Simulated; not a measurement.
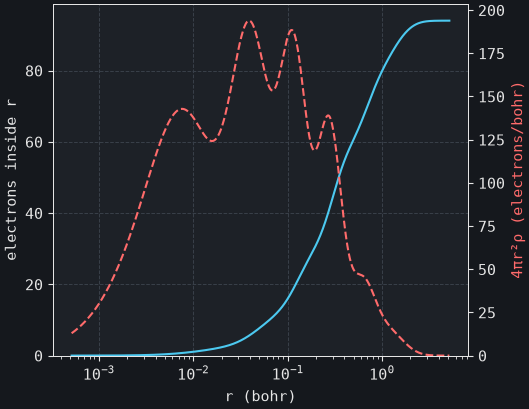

System: the Bk³⁺ ion, configuration [Rn] 5f8. Theory: scalar-relativistic Kohn-Sham, BLYP, spin-unpolarised, spherical densities, point nucleus (computed with the in-house radial solver).

```
Z 97
configuration [Rn] 5f8
relativity scalar-relativistic
functional b88,lyp
spin unpolarised
nucleus point
c 137.035999084
```

The plot shows the number of electrons inside radius r (solid) and the radial density 4πr²ρ (dashed).

### Read the plot.

The count levels off at 94 electrons. Half of them lie within 0.321 bohr, 90 % within 1.24 bohr and 99 % within 2.32 bohr. The radial density has minima at 0.0159, 0.0691 and 0.193 bohr, where the count stands at 1.8, 10.8 and 30.2; these part the shells that the density resolves.

Time and hardware: the run behind this took 0.16 s of wall time on one thread (processor not recorded).
